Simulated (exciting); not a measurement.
# Electron–core-hole interaction in the O K spectrum of ThSeO

Aim: the O K absorption edge of ThSeO with the electron–hole interaction treated explicitly, and what each term of the kernel does.

Program: exciting sodium. Level of theory: X-ray absorption, core-level Bethe-Salpeter equation, exchange and statically screened direct term, Tamm-Dancoff, all-electron LAPW+lo LDA. Results are calculated unless marked as measured.

### Step 1. The starting structure

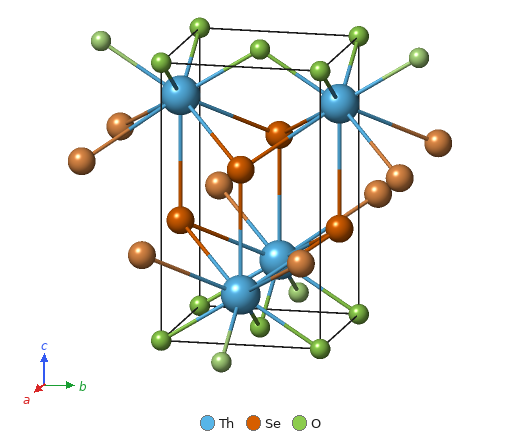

The starting structure, seen slightly off an axis (thorium blue, selenium orange, oxygen green). Some periodic images of atoms are drawn too.

Structure file:

```cif
data_structure
_symmetry_space_group_name_H-M 'P 1'
_symmetry_Int_Tables_number 1
_cell_length_a 4.0380
_cell_length_b 4.0380
_cell_length_c 7.0300
_cell_angle_alpha 90.000
_cell_angle_beta 90.000
_cell_angle_gamma 90.000
_cell_volume 114.63
loop_
_atom_site_label
_atom_site_type_symbol
_atom_site_fract_x
_atom_site_fract_y
_atom_site_fract_z
_atom_site_occupancy
Th1 Th 0.50000 0.00000 0.82000 1
Th2 Th 0.00000 0.50000 0.18000 1
Se3 Se 0.50000 0.00000 0.37000 1
Se4 Se 0.00000 0.50000 0.63000 1
O5 O 0.50000 0.50000 0.00000 1
O6 O 0.00000 0.00000 0.00000 1
```

Differences between curves are given as r.m.s. difference over r.m.s. height.

### Step 2. The self-consistent potential

The species files are the program's own, with muffin-tin radii set in the input.

input.xml reads:

```
<input>
  <title>ThSeO</title>
  <structure speciespath="." autormt="false" epslat="1.0e-5">
    <crystal>
      <basevect>7.6307140898 0.0000000000 0.0000000000</basevect>
      <basevect>0.0000000000 7.6307140898 0.0000000000</basevect>
      <basevect>0.0000000000 0.0000000000 13.2847746537</basevect>
    </crystal>
    <species speciesfile="Th.xml" rmt="2.464">
      <atom coord="0.5000000000 0.0000000000 0.8200000000"/>
      <atom coord="0.0000000000 0.5000000000 0.1800000000"/>
    </species>
    <species speciesfile="Se.xml" rmt="2.300">
      <atom coord="0.5000000000 0.0000000000 0.3700000000"/>
      <atom coord="0.0000000000 0.5000000000 0.6300000000"/>
    </species>
    <species speciesfile="O.xml" rmt="1.904">
      <atom coord="0.5000000000 0.5000000000 0.0000000000"/>
      <atom coord="0.0000000000 0.0000000000 0.0000000000"/>
    </species>
  </structure>
  <groundstate do="fromscratch" xctype="LDA_PW" ngridk="4 4 2" rgkmax="7" gmaxvr="14" nempty="8" swidth="0.001" maxscl="100" epsengy="1e-5"/>
</input>
```

Command:

```
$ OMP_NUM_THREADS=1 mpirun -n 4 exciting
```

Numbers of over 12 decimals in the logs are rounded to 6 here.

What it wrote:

```text
EXCITING SODIUM started
********************************************************************************
* Ground-state run starting from atomic densities                              *
********************************************************************************
+ Starting initialization                                                      +
[... lattice and species ...]
 Spin treatment                             :    spin-unpolarised
 Number of Bravais lattice symmetries       :      16
[...]
valence-band maximum at    1      0.0000  0.0000  0.0000
     conduction-band minimum at    1      0.0000  0.0000  0.0000
+ Self-consistent loop stopped                                                 +
 STATE.OUT is written
********************************************************************************
* Groundstate module stopped                                                   *
********************************************************************************
 Total time spent (seconds)                 :       108.45
| EXCITING SODIUM stopped                                                      =
[key lines of the parts left out:]
Total energy                               :    -58050.58414171
Fermi energy                               :         0.37247819
```

It took 1.8 min on 4 MPI ranks of Arm Neoverse V1, shared host.

The mesh shows a gap of 0.67 eV. Core levels (Dirac, from the valence top):

```tsv
atom	level	energy (eV)
O	1s1/2	-502.7
```

### Step 3. A richer basis for the empty states

Each species file gets more local orbitals, built from u and its energy derivative at 0.15 Ha and u at 0.9 Ha.

input.xml is that of step 2.

SPECIES.xml, added lines reads:

```
<lo l="L">  <!-- L = 0, 1, 2, and 3 from Cs on -->
  <wf matchingOrder="0" trialEnergy="0.1500" searchE="false"/>
  <wf matchingOrder="1" trialEnergy="0.1500" searchE="false"/>
  <wf matchingOrder="0" trialEnergy="0.9000" searchE="false"/>
</lo>
```

Command:

```
$ OMP_NUM_THREADS=1 mpirun -n 4 exciting
```

What it wrote:

```text
EXCITING SODIUM started
********************************************************************************
* Ground-state run starting from atomic densities                              *
********************************************************************************
+ Starting initialization                                                      +
[... lattice and species ...]
 Spin treatment                             :    spin-unpolarised
 Number of Bravais lattice symmetries       :      16
[...]
valence-band maximum at    1      0.0000  0.0000  0.0000
     conduction-band minimum at    1      0.0000  0.0000  0.0000
+ Self-consistent loop stopped                                                 +
 STATE.OUT is written
********************************************************************************
* Groundstate module stopped                                                   *
********************************************************************************
 Total time spent (seconds)                 :       101.66
| EXCITING SODIUM stopped                                                      =
[key lines of the parts left out:]
Total energy                               :    -58050.58643324
Fermi energy                               :         0.37239486
```

The job ended after 1.7 min (4 MPI ranks).

Against the first ground state the total energy moves by -10 meV an atom and the gap by -0.01 eV.

### Step 4. Screening, kernels and BSE for O atom 5

The absorber has 4 Th at 2.38 Å (tetrahedral, site symmetry -4m2).

Changes to input.xml since step 3:

```diff
@@ -21,3 +21,20 @@
   </structure>
-  <groundstate do="fromscratch" xctype="LDA_PW" ngridk="4 4 2" rgkmax="7" gmaxvr="14" nempty="8" swidth="0.001" maxscl="100" epsengy="1e-5"/>
+  <groundstate do="skip" xctype="LDA_PW" ngridk="4 4 2" rgkmax="7" gmaxvr="14" nempty="8" swidth="0.001" maxscl="100" epsengy="1e-5"/>
+  <xs xstype="BSE" ngridk="3 3 2" ngridq="3 3 2" vkloff="0.097 0.273 0.493" rgkmax="7" nempty="67" gqmax="3" lmaxapwwf="5" lmaxemat="2" broad="0.01654" tevout="true">
+    <energywindow intv="18.056 19.673" points="439"/>
+    <screening screentype="full" nempty="95"/>
+    <BSE xas="true" xasspecies="3" xasatom="1" xasedge="K" bsetype="singlet" nstlxas="1 63"/>
+    <qpointset>
+      <qpoint>0 0 0</qpoint>
+    </qpointset>
+    <plan>
+      <doonly task="xsgeneigvec"/>
+      <doonly task="writepmatxs"/>
+      <doonly task="scrgeneigvec"/>
+      <doonly task="scrwritepmat"/>
+      <doonly task="screen"/>
+      <doonly task="scrcoulint"/>
+      <doonly task="exccoulint"/>
+    </plan>
+  </xs>
 </input>
```

input.xml for the last start (plan only) reads:

```
  <plan>
    <doonly task="bse"/>
  </plan>
```

Command:

```
$ OMP_NUM_THREADS=1 mpirun -n 4 exciting
$ OMP_NUM_THREADS=4 exciting
```

What it wrote:

```text
| EXCITING SODIUM started for task xsgeneigvec ( 301)                          =
One-shot GS runs for BSE calculations
One-shot GS runs for k+qmt/2 grids
Info(xsgeneigvec): Generating eigenvectors for Q-point      1
Info(xsgeneigvec): Generation of eigenvectors finished
| EXCITING SODIUM started for task writepmatxs ( 320)                          =
Info(writepmatxs): Momentum matrix elements finished
| EXCITING SODIUM started for task scrgeneigvec ( 401)                         =
One-shot GS runs for BSE calculations
One-shot GS runs for k+qmt/2 grids
[...]
Info(setup_bse_block): Setting up RR part of hamiltonian
Info(setup_bse_block): Singlet spin state
Info(bse): Diagonalizing RR Hamiltonian (TDA)
Info(bse): Invoking Lapack routine ZHEEVR
      2268 eigen solutions found in the interval:
         i1=       1 i2=    2268
Info(bse): Writing excition energies and oscillator strengths to text file.
Info(makespectrum_dist): Making spectrum using formula for coupling with time reversed AR basis.
Info(makespectrum_dist): Using formalism for vanishing momentum transfer.
Info(writederived): Writing quantities derived from the macroscopic dielectric function.
Info(bselauncher): Spectrum finished for iqmt=  1
Info(bselauncher): All done for BSE type singlet
```

Wall time 14 min (4 MPI ranks).

Wall time by task: xsgeneigvec 14 s, writepmatxs 8.6 s, scrgeneigvec 10 s, scrwritepmat 7.3 s, screen 2.5 min, scrcoulint 2.7 min, exccoulint 7.4 min, bse 8.7 s.

The O K spectrum of O atom 5 (energy from the Kohn–Sham onset, core level to the lowest empty state found on the meshes used, 503.32 eV; the ground-state mesh sets it, and the shifted mesh has its lowest transition 0.35 eV above it; Im ε scaled to the maximum of the singlet run; cut below the end of the band set):

```tsv
E (eV)	isotropic	ε ⊥ c	ε ∥ c
-4.0	0.02	0.02	0.02
-3.0	0.03	0.03	0.03
-2.0	0.05	0.05	0.05
-1.0	0.10	0.09	0.11
0.0	0.35	0.33	0.39
1.0	0.99	0.86	1.25
2.0	0.73	0.70	0.78
3.0	0.66	0.75	0.47
4.0	0.86	0.89	0.81
5.0	0.70	0.70	0.71
6.0	0.45	0.49	0.38
7.0	0.32	0.34	0.29
8.0	0.20	0.19	0.23
9.0	0.25	0.29	0.17
10.0	0.28	0.34	0.16
11.0	0.28	0.31	0.21
12.0	0.24	0.23	0.26
13.0	0.22	0.21	0.23
14.0	0.24	0.23	0.27
15.0	0.23	0.21	0.28
16.0	0.16	0.14	0.20
17.0	0.16	0.17	0.15
18.0	0.17	0.16	0.20
19.0	0.18	0.18	0.18
20.0	0.13	0.13	0.15
21.0	0.15	0.12	0.21
22.0	0.12	0.10	0.15
23.0	0.13	0.11	0.16
```

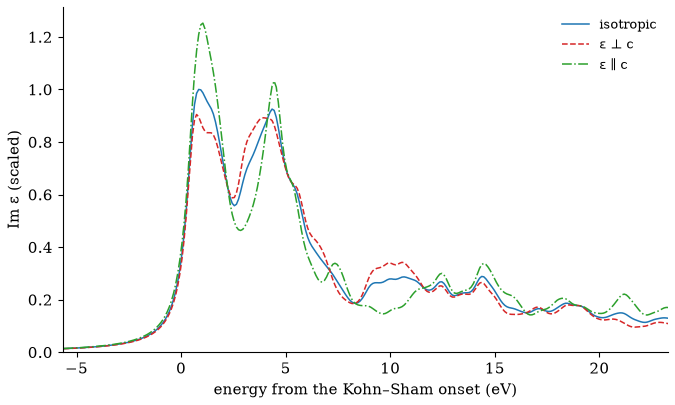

The O K edge of O atom 5.

Maxima (height): 0.8 eV (1.00), 4.3 eV (0.93), 10.7 eV (0.29), 12.5 eV (0.27), 14.4 eV (0.29) and 18.4 eV (0.19).

The Hamiltonian has 2268 rows. The lowest groups of eigenvalues and the brightest ones, on the scale above (the program counts from the shifted mesh's onset, 0.35 eV higher). Core spinors bring spin-forbidden partners, so dark means forbidden by spin or by symmetry, and the shifted mesh splits states that symmetry would keep together:

```tsv
energy (eV)	states within 10 meV	relative strength
-0.038	2	0.0053
0.069	2	0.035
0.497	2	0.25
0.599	2	dark
0.612	2	1.00
0.642	2	0.021
0.660	2	0.27
0.978	2	0.24
4.323	2	0.21
4.465	2	0.28
4.477	2	0.26
```

### Step 5. Independent particles

Changes to input.xml since step 4:

```diff
@@ -25,3 +25,3 @@
     <screening screentype="full" nempty="95"/>
-    <BSE xas="true" xasspecies="3" xasatom="1" xasedge="K" bsetype="singlet" nstlxas="1 63"/>
+    <BSE xas="true" xasspecies="3" xasatom="1" xasedge="K" bsetype="IP" nstlxas="1 63"/>
     <qpointset>
@@ -30,9 +30,3 @@
     <plan>
-      <doonly task="xsgeneigvec"/>
-      <doonly task="writepmatxs"/>
-      <doonly task="scrgeneigvec"/>
-      <doonly task="scrwritepmat"/>
-      <doonly task="screen"/>
-      <doonly task="scrcoulint"/>
-      <doonly task="exccoulint"/>
+      <doonly task="bse"/>
     </plan>
```

Command:

```
$ OMP_NUM_THREADS=4 exciting
```

What it wrote:

```text
| EXCITING SODIUM started for task bse ( 445)                                  =
Info(bselauncher): Init time:    1.634273
Info(bselauncher): Setting up and diagonalizing BSE Hamiltonian.
Info(bselauncher): Using momentum transfer vectors from list :   1 to  1
Info(bselauncher): Distributing qmt-points over   1 processes.
Info(bselauncher): BSE type: IP
Info(bselauncher): Momentum transfer list index: iqmt=  1
Info(bselauncher): Momentum transfer: vqmtl=   0.000   0.000   0.000
Info(bse): Inspecting occupations...
Info(setranges_modxs): Number of non-reduced k-points:       18
[...]
highest unoccupied state: 107
  Opening gap with a scissor of:      0.000/H      0.000/eV
Info(select_transitions): Number of participating transitions:    2268
Info(bse): Selecting transitions...
Info(bse):bsegap (eV):   503.667999
Info(bse): IP requested, nothing much to do
Info(bse): Writing excition energies and oscillator strengths to text file.
Info(makespectrum_dist): Making spectrum using formula for coupling with time reversed AR basis.
Info(makespectrum_dist): Using formalism for vanishing momentum transfer.
Info(writederived): Writing quantities derived from the macroscopic dielectric function.
Info(bselauncher): Spectrum finished for iqmt=  1
Info(bselauncher): All done for BSE type IP
```

Wall time 3 s (4 threads).

Maxima (height): 2.6 eV (0.58), 6.2 eV (0.89), 11.6 eV (0.36), 12.9 eV (0.35) and 15.0 eV (0.37); 3 lower ones aren't listed. Against the singlet run the r.m.s. difference is 58 %. Moving the earlier curve by +1.7 eV leaves 29 %. The highest maximum lies at 6.2 eV (0.89), against 0.8 eV (1.00).

### Step 6. Exchange alone

Changes to input.xml since step 5:

```diff
@@ -25,3 +25,3 @@
     <screening screentype="full" nempty="95"/>
-    <BSE xas="true" xasspecies="3" xasatom="1" xasedge="K" bsetype="IP" nstlxas="1 63"/>
+    <BSE xas="true" xasspecies="3" xasatom="1" xasedge="K" bsetype="RPA" nstlxas="1 63"/>
     <qpointset>
```

Command:

```
$ OMP_NUM_THREADS=4 exciting
```

What it wrote:

```text
| EXCITING SODIUM started for task bse ( 445)                                  =
Info(bselauncher): Init time:    1.629966
Info(bselauncher): Setting up and diagonalizing BSE Hamiltonian.
Info(bselauncher): Using momentum transfer vectors from list :   1 to  1
Info(bselauncher): Distributing qmt-points over   1 processes.
Info(bselauncher): BSE type: RPA
Info(bselauncher): Momentum transfer list index: iqmt=  1
Info(bselauncher): Momentum transfer: vqmtl=   0.000   0.000   0.000
Info(bse): Inspecting occupations...
Info(setranges_modxs): Number of non-reduced k-points:       18
[...]
Info(setup_bse_block): Setting up RR part of hamiltonian
Info(setup_bse_block): Using RPA approximation
Info(bse): Diagonalizing RR Hamiltonian (TDA)
Info(bse): Invoking Lapack routine ZHEEVR
      2268 eigen solutions found in the interval:
         i1=       1 i2=    2268
Info(bse): Writing excition energies and oscillator strengths to text file.
Info(makespectrum_dist): Making spectrum using formula for coupling with time reversed AR basis.
Info(makespectrum_dist): Using formalism for vanishing momentum transfer.
Info(writederived): Writing quantities derived from the macroscopic dielectric function.
Info(bselauncher): Spectrum finished for iqmt=  1
Info(bselauncher): All done for BSE type RPA
```

Elapsed: 10 s, on 4 threads.

Maxima (height): 2.6 eV (0.55), 6.2 eV (0.88), 11.6 eV (0.37), 12.9 eV (0.35) and 15.0 eV (0.38); 3 lower ones aren't listed. Against the independent-particle run the r.m.s. difference is 3 %.

### Step 7. Another input

In this try the input is made faulty on purpose, to show what that does.

Changes to input.xml since step 6:

```diff
@@ -24,4 +24,4 @@
     <energywindow intv="18.056 19.673" points="439"/>
-    <screening screentype="full" nempty="95"/>
-    <BSE xas="true" xasspecies="3" xasatom="1" xasedge="K" bsetype="RPA" nstlxas="1 63"/>
+    <screening screentype="full" nempty="8"/>
+    <BSE xas="true" xasspecies="3" xasatom="1" xasedge="K" bsetype="singlet" nstlxas="1 63"/>
     <qpointset>
@@ -30,3 +30,6 @@
     <plan>
-      <doonly task="bse"/>
+      <doonly task="scrgeneigvec"/>
+      <doonly task="scrwritepmat"/>
+      <doonly task="screen"/>
+      <doonly task="scrcoulint"/>
     </plan>
```

input.xml for the last start (plan only) reads:

```
  <plan>
    <doonly task="bse"/>
  </plan>
```

Command:

```
$ OMP_NUM_THREADS=1 mpirun -n 4 exciting
$ OMP_NUM_THREADS=4 exciting
```

What it wrote:

```text
| EXCITING SODIUM started for task scrgeneigvec ( 401)                         =
One-shot GS runs for BSE calculations
One-shot GS runs for k+qmt/2 grids
Info(xsgeneigvec): Generating eigenvectors for Q-point      1
Using screening GS parameters.
Info(xsgeneigvec): Generation of eigenvectors finished
| EXCITING SODIUM started for task scrwritepmat ( 420)                         =
Info(writepmatxs): Momentum matrix elements finished
Info(scrwritepmat): Momentum matrix elements for screening finished
| EXCITING SODIUM started for task screen ( 430)                               =
[...]
Info(setup_bse_block): Setting up RR part of hamiltonian
Info(setup_bse_block): Singlet spin state
Info(bse): Diagonalizing RR Hamiltonian (TDA)
Info(bse): Invoking Lapack routine ZHEEVR
      2268 eigen solutions found in the interval:
         i1=       1 i2=    2268
Info(bse): Writing excition energies and oscillator strengths to text file.
Info(makespectrum_dist): Making spectrum using formula for coupling with time reversed AR basis.
Info(makespectrum_dist): Using formalism for vanishing momentum transfer.
Info(writederived): Writing quantities derived from the macroscopic dielectric function.
Info(bselauncher): Spectrum finished for iqmt=  1
Info(bselauncher): All done for BSE type singlet
```

Wall time 3.9 min (4 MPI ranks).

The input has a fault: far too few empty states in the screening. Against the singlet run the r.m.s. difference is 156 %. The highest maximum lies at -1.6 eV (3.56), against 0.8 eV (1.00). The first bright state moves from 0.50 to -1.75 eV. Too few states underscreen, so the attraction is too strong.

```tsv
E (eV)	first run	this run
-5.0	0.02	0.07
-4.0	0.02	0.14
-3.0	0.03	0.37
-2.0	0.05	2.17
-1.0	0.10	1.43
0.0	0.35	0.41
1.0	0.99	0.39
2.0	0.73	0.37
3.0	0.66	0.42
4.0	0.86	0.25
5.0	0.70	0.17
6.0	0.45	0.14
7.0	0.32	0.12
8.0	0.20	0.11
9.0	0.25	0.17
10.0	0.28	0.15
11.0	0.28	0.15
12.0	0.24	0.15
13.0	0.22	0.13
14.0	0.24	0.16
15.0	0.23	0.09
16.0	0.16	0.09
17.0	0.16	0.10
18.0	0.17	0.11
19.0	0.18	0.09
20.0	0.13	0.08
21.0	0.15	0.08
22.0	0.12	0.07
23.0	0.13	0.08
```

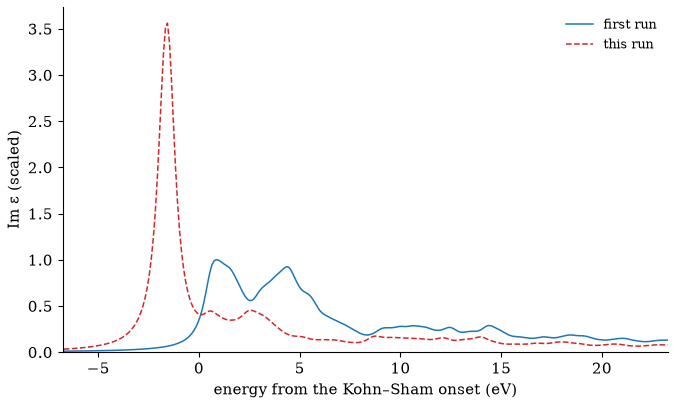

This run beside the first singlet run.

(Part 1 of 2 ends here.)

[Banner, clock and machine lines of the logs are left out without a mark of their own.]

[Logs are printed without paths, hosts, clocks, repeated set-up lines and the standing remarks that a program may print on its own settings, such as how far it seeks lower states.]

[Hosts, paths, dates, database ids (printed as entryN), source tags and the programs' standing remarks are cut or masked in the printed files.]
